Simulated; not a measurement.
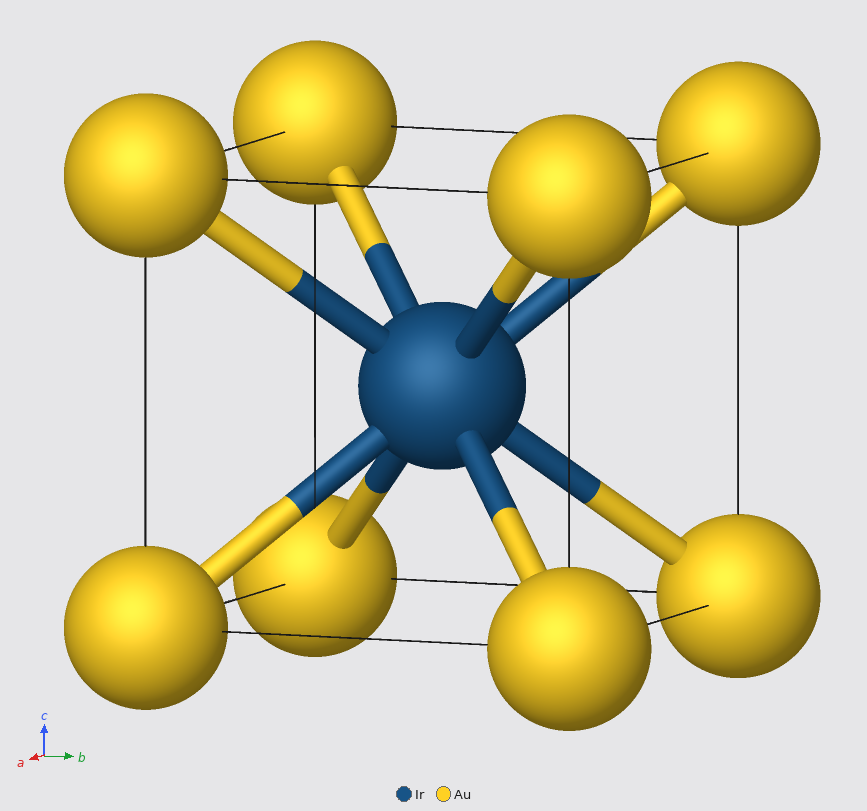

Structure drawing (ball-and-stick), viewed slightly off an axis. Thin lines show the conventional unit cell, with boundary atoms drawn in all their periodic places. Cell: a = 3.19 Å, b = 3.19 Å, c = 3.19 Å, α = 90.00°, β = 90.00°, γ = 90.00°.

The cell started as a structure type filled with these elements by a generator (whether the compound takes this form wasn't checked). Earlier steps of the study may have refined or changed the cell and positions. A calculation with the program used it as input.

What structure is drawn here?

Formula: IrAu. It belongs to space group Pm-3m (No. 221) and has a primitive cubic lattice. Type of structure: caesium chloride (CsCl, B2) type. The cell has 2 atoms, namely 1 Ir, 1 Au. Each Ir atom is coordinated by eight Au in a cubic arrangement at about 2.8 Å. The neighbours of Au are eight Ir in a cubic arrangement at about 2.8 Å. The bonds build a three-dimensional framework.

Electronic-structure method: DFT PBE, scalar-relativistic, plane waves, PAW. Parameters: a kinetic-energy cutoff of 420 eV, 18×18×18 k-mesh, Gaussian smearing of 0.1 eV, no spin polarisation.

Is the electronic structure metallic or gapped?

A metal: bands cross the Fermi level.

List the Bader charges.

Ir +0.09 e; Au -0.09 e.

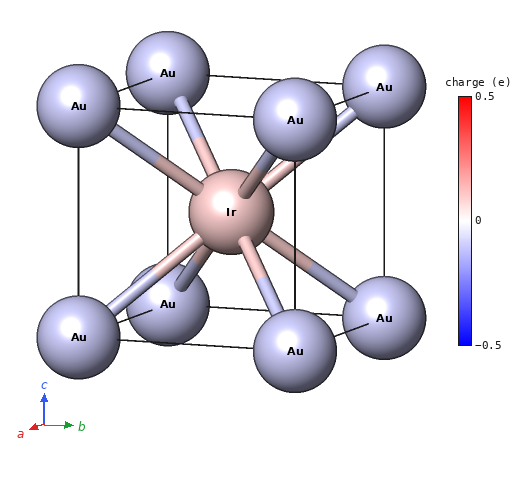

The atoms coloured by those charges. The run's cell of 2 atoms is drawn.

Is the structure in equilibrium?

Yes. All forces vanish to within 0.01 eV/Å. The pressure is 0.0 GPa, close to zero.

Run time: the PBE single point behind this (2 atoms in its input) took 28 s (wall time) on one thread of Arm Neoverse V1, with a peak memory of 0.45 GiB. Launch command: `dft run input.yaml --threads 1 --pin off --max-ram 2560MiB --backend cpu --events-out ev --progress --plain --runs-dir out`. The host was shared, so the time is rough. The program was a development build.
